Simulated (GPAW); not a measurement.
# MnO2 (Pyrolusite, P4_2/mnm): the O K absorption edge, part 2 of 2

What does one-electron theory with a core hole give for the O K edge of MnO2 (Pyrolusite, P4_2/mnm)?

GPAW 26.7.0; X-ray absorption from dipole matrix elements to empty bands, plane-wave PAW PBE.

So far. Step 2 (The field without a hole): The mesh shows no gap, so the system is treated as a metal and the core electron is put at the Fermi level (neutral cell).

## 4. Spectrum with XCH, O atom 3

The holes are 6.2 Å apart. In GPAW the data set carries the hole's charge, so charge=0 means a charged cell and charge=-1 a neutral one. The excited electron is kept in the cell, where it fills the lowest empty states and screens the hole. After the field has converged, empty bands are computed with the density fixed and the dipole matrix elements are summed.

The absorber has 2 Mn at 1.88 Å and 1 Mn at 1.90 Å (distorted trigonal planar, site symmetry m2m).

xas.py

```python
import numpy as np
from ase import Atoms
from ase.parallel import parprint, paropen
from gpaw import GPAW, PW, FermiDirac, Mixer, MixerDif, setup_paths
from gpaw.test import gen
setup_paths.insert(0, '.')
gen('O', name='fch1s', xcname='PBE', corehole=(1, 0, 1), write_xml=True)
from gpaw.mpi import world
world.barrier()

atoms = Atoms('Mn8O16',
    cell=[[-4.3983, 4.3983, 0],
     [-4.3983, -4.3983, 0],
     [4.3983, 0, 5.746]],
    scaled_positions=[[0.125, 0.625, 0.25],
     [0.625, 0.125, 0.25],
     [0.375, 0.875, 0.75],
     [0.875, 0.375, 0.75],
     [0, 0, 0],
     [0.5, 0.5, 0],
     [0.25, 0.25, 0.5],
     [0.75, 0.75, 0.5],
     [0.81985, 0.625, 0.25],
     [0.31985, 0.125, 0.25],
     [0.06985, 0.875, 0.75],
     [0.56985, 0.375, 0.75],
     [0, 0.30515, 0],
     [0.5, 0.80515, 0],
     [0.25, 0.55515, 0.5],
     [0.75, 0.05515, 0.5],
     [0.43015, 0.625, 0.25],
     [0.93015, 0.125, 0.25],
     [0.68015, 0.875, 0.75],
     [0.18015, 0.375, 0.75],
     [0, 0.69485, 0],
     [0.5, 0.19485, 0],
     [0.25, 0.94485, 0.5],
     [0.75, 0.44485, 0.5]],
    magmoms=[4.0, 4.0, 4.0, 4.0, 4.0, 4.0, 4.0, 4.0, 0.0, 0.0, 0.0, 0.0, 0.0, 0.0, 0.0, 0.0, 0.0, 0.0, 0.0, 0.0, 0.0, 0.0, 0.0, 0.0],
    pbc=True)
atoms.calc = calc = GPAW(legacy_gpaw=True, mode=PW(500), xc='PBE', setups={8: 'fch1s'},
    kpts={'size': (3, 3, 3), 'gamma': True}, occupations=FermiDirac(0.1),
    charge=-1, mixer=MixerDif(0.05, 8, 50), maxiter=150,
    convergence={'density': 0.0001}, txt='scf.txt')
energy = atoms.get_potential_energy() + calc.get_reference_energy()
ef = calc.get_fermi_level()
out = dict(energy=energy, fermi=ef, forces=atoms.get_forces().tolist(), magmoms=atoms.get_magnetic_moments().tolist())
parprint(f'all-electron energy {energy:.4f} eV, Fermi level {ef:.4f} eV')
ev = np.array([[calc.get_eigenvalues(k, s) for k in range(len(calc.get_ibz_k_points()))] for s in range(calc.get_number_of_spins())])
out['homo'], out['lumo'], out['counts'] = ev[ev < ef].max(), ev[ev > ef].min(), sorted(set((ev < ef).sum((0, 2)).tolist()))
out['filled'] = (ev[:, 0] < ef).sum(1).tolist()

from ase.units import Ha
from gpaw.xas import dipole_matrix_elements
nb = int(calc.get_number_of_electrons() / 2) + 175
top, nb = nb, nb + 8 + nb // 12
nscf = calc.fixed_density(kpts={'size': (4, 4, 4), 'gamma': True}, nbands=nb,
    convergence={'bands': top, 'eigenstates': 1e-5}, maxiter=60, txt='nscf.txt')
cell = atoms.cell.array
ops = [cell.T @ U.T @ np.linalg.inv(cell.T) for U in nscf.wfs.kd.symmetry.op_scc]
E = np.arange(-6, 34, 0.1)
fwhm = np.interp(E, [4, 25], [0.9, 3.5])
Y, X, zero, highest = 0, 0, 1e9, 1e9
for spin in range(nscf.get_number_of_spins()):
    wfs = nscf.wfs
    A = dipole_matrix_elements(wfs.setups[8])
    eps = np.zeros((wfs.kd.nibzkpts, nb))
    d = np.zeros((3, A.shape[1], wfs.kd.nibzkpts, nb), complex)
    for kpt in wfs.kpt_u:
        if kpt.s == spin and 8 in kpt.P_ani:
            eps[kpt.k] = kpt.eps_n * Ha
            d[:, :, kpt.k] = (kpt.weight * wfs.nspins / 2) ** 0.5 * np.inner(A, kpt.P_ani[8])
    world.sum(eps)
    world.sum(d)
    T = np.einsum('amkn,bmkn->abkn', d, d.conj()).real
    T = sum(np.einsum('ai,ijkn,bj->abkn', R, T, R) for R in ops) / len(ops)
    empty = eps > ef
    zero, highest = min(zero, eps[empty].min()), min(highest, eps[:, top - 1].min())
    lines = [(eps, T, empty)] if spin == 0 else lines + [(eps, T, empty)]
for eps, T, empty in lines:
    f = np.einsum('aakn->akn', T).reshape(3, -1)
    x = eps.ravel() - zero
    w = np.interp(x, E, fwhm) / 2.35482
    g = np.exp(-0.5 * ((E[:, None] - x) / w) ** 2) / (w * (2 * np.pi) ** 0.5)
    Y = Y + (f * empty.ravel()) @ g.T
    X = X + (f * ~empty.ravel()) @ g.T
out.update(E=E.round(2).tolist(), xas=Y.tolist(), xes=X.tolist(), zero=zero, valid=highest - zero, nk=len(eps), nb=nb)
for i in range(0, len(E), 10):
    parprint(f'{E[i]:7.2f}', *(f'{v:10.3e}' for v in Y[:, i]))
import json
with paropen('out.json', 'w') as f:
    json.dump(out, f)
```

On the command line:

```sh
OMP_NUM_THREADS=1 mpirun -n 4 gpaw python xas.py
```

Numbers of over 12 decimals in the logs are rounded to 6 here.

Log:

```text
Input parameters:
  charge: -1
  convergence: {density: 0.0001}
  kpts: {gamma: True,
         size: (3, 3, 3)}
  maxiter: 150
  mixer: {backend: pulay,
          beta: 0.05,
          method: difference,
          nmaxold: 8,
          weight: 50}
  mode: {ecut: 500.0,
         name: pw}
  occupations: {fixmagmom: False,
                name: fermi-dirac,
                width: 0.1}
  setups: {8: fch1s}
  xc: PBE

Initialize ...

[... PAW data sets ...]

Reference energy: -284211.542468  # eV

Spin-polarized calculation.
Initial magnetic moment: 32.000000

[... convergence settings ...]
Symmetries present (total): 2
  [... symmetry matrices ...]

27 k-points: 3 x 3 x 3 Monkhorst-Pack grid
10 k-points in the irreducible part of the Brillouin zone
       k-points in crystal coordinates                weights
   0:     0.00000000    0.00000000    0.00000000          1/27
   1:     0.00000000    0.00000000    0.33333333          2/27
   2:     0.00000000    0.33333333    0.00000000          4/27
   3:     0.00000000    0.33333333    0.33333333          2/27
   4:     0.33333333    0.00000000   -0.33333333          2/27
   5:     0.33333333    0.00000000    0.00000000          2/27
   6:     0.33333333    0.00000000    0.33333333          2/27
   7:     0.33333333    0.33333333   -0.33333333          4/27
   8:     0.33333333    0.33333333    0.00000000          4/27
   9:     0.33333333    0.33333333    0.33333333          4/27

Wave functions: Plane wave expansion
  Cutoff energy: 500.000 eV
  Number of coefficients (min, max): 5633, 5649
  Pulay-stress correction: 0.000000 eV/Ang^3 (de/decut=0.000000)
  Using FFTW library
  Wavefunction extrapolation:
    Improved wavefunction reuse through dual PAW basis

Occupation numbers: Fermi-Dirac:
  width: 0.1000  # eV

Eigensolver
   Davidson(niter=2)

Densities:
  Coarse grid: 35*40*40 grid
  Fine grid: 70*80*80 grid
  Total Charge: 0.000000

Density mixing:
  Method: difference
  Backend: pulay
  Linear mixing parameter: 0.05
  old densities: 8
  Width of damping distribution: 1.1
  Damping of long wavelength oscillations: 50

[... Hamiltonian set-up ...]
Number of atoms: 24
Number of atomic orbitals: 168
Number of bands in calculation: 154
Number of valence electrons: 217
Bands to converge: occupied

... initialized

Initializing position-dependent things.

Density initialized from atomic densities
Creating initial wave functions:
  154 bands from LCAO basis set

                   Mn O
              O       O  O
                 Mn
             Mn    On  Mn
           O          O
              O  O
             Mn  Mn    Mn
         O         O
              O

Atomic positions and initial magnetic moments

Positions:
   0 Mn    -2.199150   -2.199150    1.436500    ( 0.0000,  0.0000,  4.0000)
   1 Mn    -2.199150    2.199150    1.436500    ( 0.0000,  0.0000,  4.0000)
   2 Mn    -2.199150   -2.199150    4.309500    ( 0.0000,  0.0000,  4.0000)
   3 Mn    -2.199150    2.199150    4.309500    ( 0.0000,  0.0000,  4.0000)
   4 Mn     0.000000    0.000000    0.000000    ( 0.0000,  0.0000,  4.0000)
   5 Mn    -4.398300    0.000000    0.000000    ( 0.0000,  0.0000,  4.0000)
   6 Mn     0.000000    0.000000    2.873000    ( 0.0000,  0.0000,  4.0000)
[...]
21 O     -3.056159    1.342141    0.000000    ( 0.0000,  0.0000,  0.0000)
  22 O     -3.056159   -3.056159    2.873000    ( 0.0000,  0.0000,  0.0000)
  23 O     -3.056159    1.342141    2.873000    ( 0.0000,  0.0000,  0.0000)

Unit cell:
           periodic     x           y           z      points  spacing
  1. axis:    yes   -4.398300    4.398300    0.000000    35     0.1563
  2. axis:    yes   -4.398300   -4.398300    0.000000    40     0.1368
  3. axis:    yes    4.398300    0.000000    5.746000    40     0.1437

  Lengths:   6.220136   6.220136   7.236129
  Angles:  115.454690 115.454690  90.000000

[...]
14 O  ( 0.000000,  0.000000,  0.075791)
[...]
21 O  ( 0.000000,  0.000000,  0.075434)
  22 O  ( 0.000000,  0.000000,  0.075791)
  23 O  ( 0.000000,  0.000000,  0.075435)

Energy contributions relative to reference atoms: (reference = -284211.542468)

Kinetic:       +164.424725
Potential:     -173.002795
External:        +0.000000
XC:            -211.095268
Entropy (-ST):   -0.238683
Local:           +1.331071
SIC:             +0.000000
--------------------------
Free energy:   -218.580950
Extrapolated:  -218.461609

Spin contamination: 1.701910 electrons
Showing only first 2 kpts
                      Up                     Down
 Kpt  Band  Eigenvalues  Occupancy  Eigenvalues  Occupancy
  0   106      5.07773    1.00000      7.64730    0.00026
  0   107      5.09137    1.00000      7.66494    0.00021
  0   108      5.12876    1.00000      7.67262    0.00020
  0   109      5.14849    1.00000      7.68247    0.00018

  1   106      4.82057    1.00000      7.60261    0.00040
  1   107      5.13846    1.00000      7.63369    0.00029
  1   108      5.43548    1.00000      7.68766    0.00017
  1   109      5.50353    1.00000      7.71031    0.00014

Fermi level: 6.82043

No gap
No difference between direct/indirect transitions

Forces in eV/Ang:
  0 Mn   -1.99885    1.99885    0.00011
  1 Mn    0.13900   -0.13900   -0.00003
  2 Mn    0.04975   -0.04975   -0.11855
  3 Mn    0.04978   -0.04978    0.11855
  4 Mn   -0.12471    0.12471    0.09699
  5 Mn    1.43325   -1.43325   -2.55523
  6 Mn   -0.12472    0.12472   -0.09694
[...]
21 O    -0.42783   -0.21439    0.13997
 22 O     0.12355   -0.16886   -0.18738
 23 O    -0.42748   -0.21471   -0.14023
Scalar-relativistic atomic PBE calculation for O (Oxygen, Z=8)
Core hole in 1s state (1s occupation: 1.0)
300 radial gridpoints.
|------------------------------------------------|
|------------------------------------------------|
[... the atom generator's iteration count ...]

Energy contributions:
-------------------------
Kinetic:      +54.482386
XC:            -6.221029
Potential:   -102.872811
-------------------------
Total:        -54.611454

state      eigenvalue         ekin         rmax
-----------------------------------------------
1s^1.0 :   -21.894578    30.998381        0.126
2s^2.0 :    -1.608483     4.112072        0.796
2p^4.0 :    -1.062351     3.814965        0.685
-----------------------------------------------
(units: Bohr and Hartree)

Generating PAW setup
Kinetic energy of the core from tauc = 31.023928
Cutoffs:
rc(s)=1.300
rc(p)=1.130
rc(d)=1.170
rc(vbar)=1.300
rc(comp)=1.260
rc(nct)=1.300

Kinetic energy of the core states: 30.998381
Charge: 1.0
Core electrons: 1.0
Valence electrons: 6.0
Pseudo-core charge: 0.000187
Shape function alpha=6.299
Pseudo-electron charge 5.288669
state    eigenvalue         norm
--------------------------------
2s(2) :    -1.608483     1.066038
*s    :    -0.608483
2p(4) :    -1.062351     0.789101
*p    :    -0.062351
*d    :     0.000000
--------------------------------

Diagonalizing with gridspacing h=0.050

state   all-electron     PAW
-------------------------------
2s:      -1.608483    -1.609927
2p:      -1.062351    -1.068630
*d:                   -0.061610
*f:                   -0.013338
-------------------------------
<dir> UserWarning: Initial realspace grid (35,35,40) inconsistent with symmetries.
  warnings.warn(
<dir> UserWarning: Using symmetrized grid: (35,40,40).

  warnings.warn('Using symmetrized grid: ({},{},{}).\n'.format(*N_c))
<dir> UserWarning: Initial realspace grid (35,35,40) inconsistent with symmetries.
  warnings.warn(
<dir> UserWarning: Initial realspace grid (35,35,40) inconsistent with symmetries.
  warnings.warn(
<dir> UserWarning: Initial realspace grid (35,35,40) inconsistent with symmetries.
  warnings.warn(
<dir> UserWarning: Using symmetrized grid: (35,40,40).

  warnings.warn('Using symmetrized grid: ({},{},{}).\n'.format(*N_c))
<dir> UserWarning: Using symmetrized grid: (35,40,40).

  warnings.warn('Using symmetrized grid: ({},{},{}).\n'.format(*N_c))
<dir> UserWarning: Using symmetrized grid: (35,40,40).

  warnings.warn('Using symmetrized grid: ({},{},{}).\n'.format(*N_c))
all-electron energy -284430.0041 eV, Fermi level 6.8204 eV
  -6.00  1.174e-60  1.174e-60  4.007e-60
  -5.00  3.836e-44  3.836e-44  1.265e-43
  -4.00  1.483e-30  1.483e-30  4.379e-30
  -3.00  6.922e-20  6.922e-20  1.688e-19
  -2.00  4.118e-12  4.118e-12  7.576e-12
  -1.00  3.657e-07  3.657e-07  4.786e-07
  -0.00  7.352e-05  7.352e-05  9.106e-05
[...]
31.00  6.234e-05  6.234e-05  8.370e-05
  32.00  5.951e-05  5.951e-05  1.009e-04
  33.00  6.338e-05  6.338e-05  1.150e-04
[key lines of the parts left out:]
Converged after 23 iterations.
Dipole moment: (-0.487701, 0.156452, -0.208775) |e|*Ang
```

The job ended after 18 min (4 MPI ranks of Arm Neoverse V2, shared host; peak memory 1.2 GiB).

The O K spectrum, O atom 3, excited-electron core hole (neutral cell) (energy from the lowest empty level; intensity scaled to a mean of 1 over the first 20 eV; polarised curves are means over the symmetry-equivalent atoms):

```csv
E (eV),isotropic,ε ⊥ c,ε ∥ c
-2.0,0.00,0.00,0.00
-0.5,0.09,0.09,0.10
1.0,1.72,1.66,1.83
2.5,1.59,1.40,1.96
4.0,0.26,0.26,0.25
5.5,0.00,0.00,0.00
7.0,0.01,0.01,0.01
8.5,0.17,0.18,0.17
10.0,0.99,0.95,1.08
11.5,1.58,1.33,2.07
13.0,1.86,1.58,2.43
14.5,2.24,2.30,2.14
16.0,1.65,1.96,1.05
17.5,0.77,0.92,0.47
19.0,0.40,0.44,0.33
20.5,0.38,0.34,0.46
22.0,0.47,0.38,0.63
23.5,0.56,0.57,0.55
25.0,0.70,0.82,0.46
26.5,0.71,0.82,0.49
28.0,0.64,0.71,0.51
29.5,0.61,0.64,0.54
31.0,0.58,0.52,0.69
```

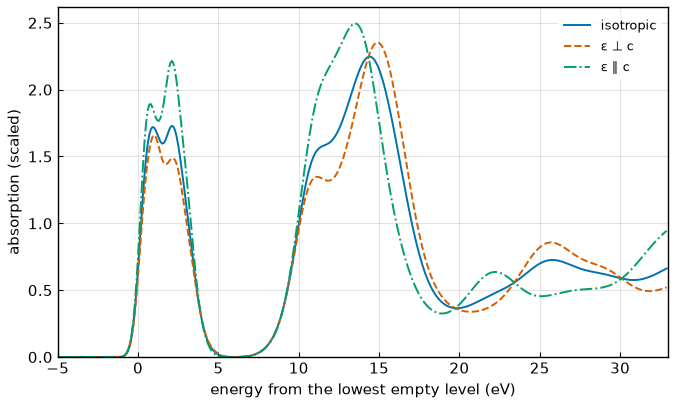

The O K edge, O atom 3, excited-electron core hole (neutral cell): main maxima at 0.9, 2.1 and 14.4 eV.

Main maxima below 24 eV (height): 0.9 eV (1.72), 2.1 eV (1.73) and 14.4 eV (2.25). A K edge sees empty p states; the first features are O p mixed into the empty d states of the Mn neighbours, and the broad ones above probably into the cations' higher empty bands.

The total-energy difference is 528.57 eV. The functional leaves an error of a few eV in such absolute values.

## 5. Summary of results

| Property | Result |
| --- | --- |
| absorber and edge | O K, atom 3 of the ground-state input (counted from 1) |
| surroundings | 2 Mn at 1.88 Å and 1 Mn at 1.90 Å (distorted trigonal planar, site symmetry m2m) |
| highest intensity below 16 eV | 14.4 eV above the zero, height 2.25 |
| photon energy of the zero (spin-polarised hole, raw) | 528.6 eV (uncertain by a few eV) |

The O K edge of atom 3, with 2 Mn at 1.88 Å and 1 Mn at 1.90 Å (distorted trigonal planar, site symmetry m2m), has its highest intensity of the first 16 eV at 14.4 eV above the zero, near 543 eV in photon energy (uncertain by a few eV), 2.2 times the mean level of the first 20 eV (Gaussian full width 0.9 eV up to 4 eV, rising linearly to 3.5 eV at 25 eV). At the O K edge of atom 3 polarisation matters most near 15.9 eV, where the curves differ by 0.9 on this scale. The hole lies in one spin channel, while the script sums the empty states of both and takes the lower zero; where the two channels are split, this blurs and shifts the curve. The unit cell's mesh shows no gap over 0.35 eV. That is right for a metallic compound; for a small-gap or correlated insulator it would be the fault of the functional or of the assumed magnetic order, and the hole would be screened too well. The spins start ferromagnetically in a simple order, which needn't be the measured one; gap and edge can depend on it. The holes are only 6.2 Å apart, so the shape is probably not converged with cell size; no larger cell was run here. The mesh is coarse (0.29 Å⁻¹ between points), so small maxima may be mesh ripples. Lifetime broadening is put in by hand, and intensities beyond about 20 eV depend on it and on the partial waves; weight that the partial waves miss at high energy is lost. The structure is a published determination, not relaxed.

[Banner, clock and machine lines of the logs are left out without a mark of their own.]

[Logs are printed without paths, hosts, clocks, repeated set-up lines and the standing remarks that a program may print on its own settings, such as how far it seeks lower states.]

[Hosts, paths, dates, database ids (printed as entryN), source tags and the programs' standing remarks are cut or masked in the printed files.]

[Lists of maxima count a maximum above −3 eV only where it reaches 4 % of the highest in the window and stands out from its surroundings by 2 % of it (1.5 % where it reaches 55 %); shoulders and weaker maxima are passed over, and of the rest the first, up to two pre-edge ones and the few strongest are named.]
